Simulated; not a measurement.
# C2H7FSSi: one molecule under many settings

How do the results and run time of C2H7FSSi respond when the settings are drawn wide?

Computed with an electronic-structure code, Gaussian basis. Level: the settings change from run to run.

## 1. The geometry

The geometry comes from an earlier relaxation with PBE0-D4 in a triple-zeta def2 set; it is a stationary point, not always the lowest conformer.

SMILES `C[Si](C)(F)S`, 12 atoms, charge 0, spin multiplicity 1.

Atoms are counted from 1 here; the program's logs count them from 0.

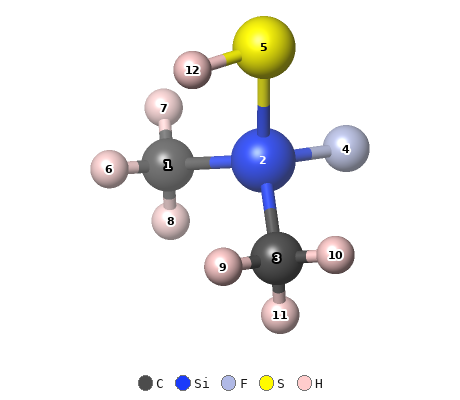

The structure; carbon dark grey, silicon blue, fluorine light blue, sulfur yellow, hydrogen pink; atoms are numbered from 1 in the order of the file.

## 2. r2SCAN/def2-mTZVP

Set apart from the defaults: high accuracy.

in.yaml

```yaml
crystal:
  periodic: [false, false, false]
  atoms:
    - {symbol: C, position_ang: [-1.601684, -0.061862, 0.258432]}
    - {symbol: Si, position_ang: [0.037492, 0.150462, -0.580927]}
    - {symbol: C, position_ang: [1.374165, -0.869231, 0.200101]}
    - {symbol: F, position_ang: [-0.114533, -0.300468, -2.111899]}
    - {symbol: S, position_ang: [0.594048, 2.214173, -0.732429]}
    - {symbol: H, position_ang: [-1.555846, 0.289341, 1.292652]}
    - {symbol: H, position_ang: [-2.375540, 0.508666, -0.258646]}
    - {symbol: H, position_ang: [-1.894416, -1.115438, 0.271641]}
    - {symbol: H, position_ang: [1.549988, -0.553071, 1.231690]}
    - {symbol: H, position_ang: [2.310713, -0.762816, -0.350617]}
    - {symbol: H, position_ang: [1.094766, -1.926423, 0.213193]}
    - {symbol: H, position_ang: [0.657745, 2.371667, 0.600910]}
basis:
  gaussian: {orbitals: def2-mTZVP}
hamiltonian: {xc: {name: r2SCAN}}
accuracy: high
```

Launch:

```bash
$ dft run in.yaml --threads 4 --pin off --events-out ev --progress --plain --max-ram 10444MiB
```

Output:

```text
Functional definition: r2SCAN
  name "r2SCAN"
  cite "Furness, Kaplan, Ning, Perdew & Sun, J. Phys. Chem. Lett. 11, 8208 (2020) doi:10.1021/acs.jpclett.0c02405"
  cite "Furness, Kaplan, Ning, Perdew & Sun, J. Phys. Chem. Lett. 11, 9248 (2020) doi:10.1021/acs.jpclett.0c03077"
  parent r2scan
  parameter k0 = 0.174
  parameter k1 = 0.065
  parameter a1 = 4.9479
  exchange = r2scan_x(k0 = k0, k1 = k1, a1 = a1)
  correlation = r2scan_c
2521 factors; integrals over basis functions are off by at most 9.2e-9 eV
mean field evaluation 1: about -23606.0811 eV, gradient 8.0e1 eV
mean field evaluation 2: about -23597.6863 eV, gradient 9.5e1 eV
mean field evaluation 4: about -23619.4176 eV, gradient 6.0e0 eV
mean field evaluation 8: about -23619.4682 eV, gradient 1.2e-1 eV
mean field evaluation 16: about -23619.4682 eV, gradient 1.1e-5 eV
mean field -23619.46822007 eV, -867.9994472369 hartree, gradient 4.6e-8 eV, S^2 0.000000; 0 other end points of the search recorded, 0 dependent functions left out
reference -23619.46822103 eV, -867.9994472722 hartree; 29, 29 occupied and 93, 93 virtual orbitals, 2521 factors
Total energy: -23619.46822103 eV, -867.9994472722 hartree
```

It took 7 s on 4 threads of Arm Neoverse V1, shared host; peak memory 0.45 GiB.

## 3. B2GP-PLYP/6-31G

Options: atoms shaken by 0.03 Å, the search for lower states set to light.

in.yaml

```yaml
crystal:
  periodic: [false, false, false]
  atoms:
    - {symbol: C, position_ang: [-1.599810, -0.004289, 0.293826]}
    - {symbol: Si, position_ang: [0.043647, 0.099785, -0.553405]}
    - {symbol: C, position_ang: [1.368133, -0.817212, 0.210389]}
    - {symbol: F, position_ang: [-0.092579, -0.292304, -2.066139]}
    - {symbol: S, position_ang: [0.581916, 2.249028, -0.707943]}
    - {symbol: H, position_ang: [-1.619717, 0.264675, 1.274235]}
    - {symbol: H, position_ang: [-2.377815, 0.536320, -0.284510]}
    - {symbol: H, position_ang: [-1.845740, -1.131651, 0.298316]}
    - {symbol: H, position_ang: [1.488516, -0.569658, 1.214675]}
    - {symbol: H, position_ang: [2.347817, -0.731841, -0.407414]}
    - {symbol: H, position_ang: [1.100454, -1.878820, 0.246429]}
    - {symbol: H, position_ang: [0.660772, 2.372141, 0.602344]}
basis:
  gaussian: {orbitals: 6-31G}
hamiltonian: {xc: {name: B2GP-PLYP}}
scf: {lower_state_search: light}
output: {forces: true}
```

Launched as before.

Output (excerpt; [...] marks lines left out):

```text
Functional definition: B2GP-PLYP
  name "B2GP-PLYP"
  cite "Karton, Tarnopolsky, Lamère, Schatz & Martin, J. Phys. Chem. A 112, 12868 (2008) doi:10.1021/jp801805p"
  cite "Becke, Phys. Rev. A 38, 3098 (1988) doi:10.1103/PhysRevA.38.3098"
  cite "Lee, Yang & Parr, Phys. Rev. B 37, 785 (1988) doi:10.1103/PhysRevB.37.785"
[...]
833 factors; integrals over basis functions are off by at most 2.7e-4 eV
[...]
mean field -23592.53586419 eV, -867.0097014139 hartree, gradient 3.9e-6 eV, S^2 0.000000; 0 other end points of the search recorded, 0 dependent functions left out
13 core orbitals not correlated: weight in the atoms' cores, before any rotation towards them, 1.000 or more for the frozen orbitals, at most 0.000 for the correlated occupied ones
reference -23592.53597543 eV, -867.0097055016 hartree; 16, 16 occupied and 38, 38 virtual orbitals, 833 factors
[...]
Atom 2 at     1.368133    -0.817212     0.210389 Å, force     2.426505    -2.164302    -1.791739 eV/Å
Atom 3 at    -0.092579    -0.292304    -2.066139 Å, force    -0.597592    -1.628436    -4.951093 eV/Å
Atom 4 at     0.581916     2.249028    -0.707943 Å, force     0.119566     0.295600    -1.331029 eV/Å
Atom 5 at    -1.619717     0.264675     1.274235 Å, force     0.079496     1.201149     3.010215 eV/Å
Atom 6 at    -2.377815     0.536320    -0.284510 Å, force     0.414728    -0.372156     0.413997 eV/Å
Atom 7 at    -1.845740    -1.131651     0.298316 Å, force    -0.088170     1.511856    -0.123450 eV/Å
Atom 8 at     1.488516    -0.569658     1.214675 Å, force     0.714790     0.847017     1.846891 eV/Å
Atom 9 at     2.347817    -0.731841    -0.407414 Å, force    -1.592643    -0.051311     1.349114 eV/Å
Atom 10 at     1.100454    -1.878820     0.246429 Å, force     0.118637    -0.192182    -0.259612 eV/Å
Atom 11 at     0.660772     2.372141     0.602344 Å, force     0.160824     0.471471     1.528078 eV/Å
Dipole moment:    -0.081082    -0.503373     0.793428 e Å
```

It took 2.5 s on 4 threads of Arm Neoverse V1, shared host.

Largest force 5.246 eV/Å, dipole 4.53 D.

## 4. revPBE0/def2-SVPD

Set apart from the defaults: D4 dispersion.

in.yaml

```yaml
crystal:
  periodic: [false, false, false]
  atoms:
    - {symbol: C, position_ang: [-1.601684, -0.061862, 0.258432]}
    - {symbol: Si, position_ang: [0.037492, 0.150462, -0.580927]}
    - {symbol: C, position_ang: [1.374165, -0.869231, 0.200101]}
    - {symbol: F, position_ang: [-0.114533, -0.300468, -2.111899]}
    - {symbol: S, position_ang: [0.594048, 2.214173, -0.732429]}
    - {symbol: H, position_ang: [-1.555846, 0.289341, 1.292652]}
    - {symbol: H, position_ang: [-2.375540, 0.508666, -0.258646]}
    - {symbol: H, position_ang: [-1.894416, -1.115438, 0.271641]}
    - {symbol: H, position_ang: [1.549988, -0.553071, 1.231690]}
    - {symbol: H, position_ang: [2.310713, -0.762816, -0.350617]}
    - {symbol: H, position_ang: [1.094766, -1.926423, 0.213193]}
    - {symbol: H, position_ang: [0.657745, 2.371667, 0.600910]}
basis:
  gaussian: {orbitals: def2-SVPD}
hamiltonian: {xc: {name: revPBE0}, dispersion: d4}
output: {forces: true}
```

Same command.

Output (excerpt; [...] marks lines left out):

```text
Functional definition: revPBE0
  name "revPBE0"
  cite "Zhang & Yang, Phys. Rev. Lett. 80, 890 (1998) doi:10.1103/PhysRevLett.80.890"
  cite "Adamo & Barone, J. Chem. Phys. 110, 6158 (1999) doi:10.1063/1.478522"
  cite "Perdew, Burke & Ernzerhof, Phys. Rev. Lett. 77, 3865 (1996) doi:10.1103/PhysRevLett.77.3865"
[...]
1491 factors; their error is unknown
[...]
mean field -23606.97022868 eV, -867.5401545250 hartree, gradient 3.4e-5 eV, S^2 0.000000; 0 other end points of the search recorded, 0 dependent functions left out
[...]
reference -23606.97028455 eV, -867.5401565782 hartree; 29, 29 occupied and 141, 141 virtual orbitals, 1491 factors
Total energy: -23607.61166906 eV, -867.5637270239 hartree
Atom 0 at    -1.601684    -0.061862     0.258432 Å, force     0.042512     0.028879    -0.028988 eV/Å
Atom 1 at     0.037492     0.150462    -0.580927 Å, force     0.074359     0.189406     1.178317 eV/Å
Atom 2 at     1.374165    -0.869231     0.200101 Å, force    -0.023098     0.046676    -0.027644 eV/Å
Atom 3 at    -0.114533    -0.300468    -2.111899 Å, force    -0.128615    -0.377236    -1.351928 eV/Å
Atom 4 at     0.594048     2.214173    -0.732429 Å, force     0.058609     0.229457    -0.219711 eV/Å
Atom 5 at    -1.555846     0.289341     1.292652 Å, force     0.018773     0.081529     0.237473 eV/Å
Atom 6 at    -2.375540     0.508666    -0.258646 Å, force    -0.192694     0.137173    -0.119450 eV/Å
Atom 7 at    -1.894416    -1.115438     0.271641 Å, force    -0.061414    -0.246208     0.002186 eV/Å
Atom 8 at     1.549988    -0.553071     1.231690 Å, force     0.033680     0.077574     0.237184 eV/Å
Atom 9 at     2.310713    -0.762816    -0.350617 Å, force     0.231022     0.022216    -0.127742 eV/Å
Atom 10 at     1.094766    -1.926423     0.213193 Å, force    -0.071345    -0.243515     0.002412 eV/Å
Atom 11 at     0.657745     2.371667     0.600910 Å, force     0.018211     0.054049     0.217892 eV/Å
Dipole moment:    -0.047212    -0.211763     0.555936 e Å
```

It took 2.9 s on 4 threads of Arm Neoverse V1, shared host; peak memory 0.47 GiB.

Largest force 1.409 eV/Å, dipole 2.87 D.

## 5. revPBE/6-31++G**

in.yaml: that of step 4 with these lines changed.

```diff
@@ -16,4 +16,4 @@
 basis:
-  gaussian: {orbitals: def2-SVPD}
-hamiltonian: {xc: {name: revPBE0}, dispersion: d4}
+  gaussian: {orbitals: "6-31++G**"}
+hamiltonian: {xc: {name: revPBE}}
 output: {forces: true}
```

Launched as before.

Output (excerpt; [...] marks lines left out):

```text
Functional definition: revPBE
  name "revPBE"
  cite "Zhang & Yang, Phys. Rev. Lett. 80, 890 (1998) doi:10.1103/PhysRevLett.80.890"
  cite "Perdew, Burke & Ernzerhof, Phys. Rev. Lett. 77, 3865 (1996) doi:10.1103/PhysRevLett.77.3865"
[...]
1456 factors; their error is unknown
[...]
mean field -23615.53690357 eV, -867.8549740205 hartree, gradient 2.5e-5 eV, S^2 0.000000; 0 other end points of the search recorded, 0 dependent functions left out
[...]
reference -23615.53702272 eV, -867.8549783990 hartree; 29, 29 occupied and 116, 116 virtual orbitals, 1456 factors
Total energy: -23615.53702272 eV, -867.8549783990 hartree
Atom 0 at    -1.601684    -0.061862     0.258432 Å, force    -0.170620    -0.011112     0.107924 eV/Å
Atom 1 at     0.037492     0.150462    -0.580927 Å, force     0.100044     0.297447     0.988584 eV/Å
Atom 2 at     1.374165    -0.869231     0.200101 Å, force     0.145450    -0.096927     0.101536 eV/Å
Atom 3 at    -0.114533    -0.300468    -2.111899 Å, force    -0.162359    -0.484195    -1.596318 eV/Å
Atom 4 at     0.594048     2.214173    -0.732429 Å, force     0.136761     0.526001    -0.363482 eV/Å
Atom 5 at    -1.555846     0.289341     1.292652 Å, force    -0.031198     0.098664     0.341649 eV/Å
Atom 6 at    -2.375540     0.508666    -0.258646 Å, force    -0.272353     0.172138    -0.149180 eV/Å
Atom 7 at    -1.894416    -1.115438     0.271641 Å, force    -0.117706    -0.332846     0.015347 eV/Å
Atom 8 at     1.549988    -0.553071     1.231690 Å, force     0.089188     0.066118     0.339271 eV/Å
Atom 9 at     2.310713    -0.762816    -0.350617 Å, force     0.316302     0.012439    -0.160663 eV/Å
Atom 10 at     1.094766    -1.926423     0.213193 Å, force    -0.066091    -0.346870     0.014429 eV/Å
Atom 11 at     0.657745     2.371667     0.600910 Å, force     0.032584     0.099142     0.360904 eV/Å
Dipole moment:    -0.050166    -0.223976     0.578532 e Å
```

Run time: 2 s. Hardware: 4 threads of Arm Neoverse V1, shared host.

Largest force 1.676 eV/Å, dipole 2.99 D.

[end of part 1 of 2]
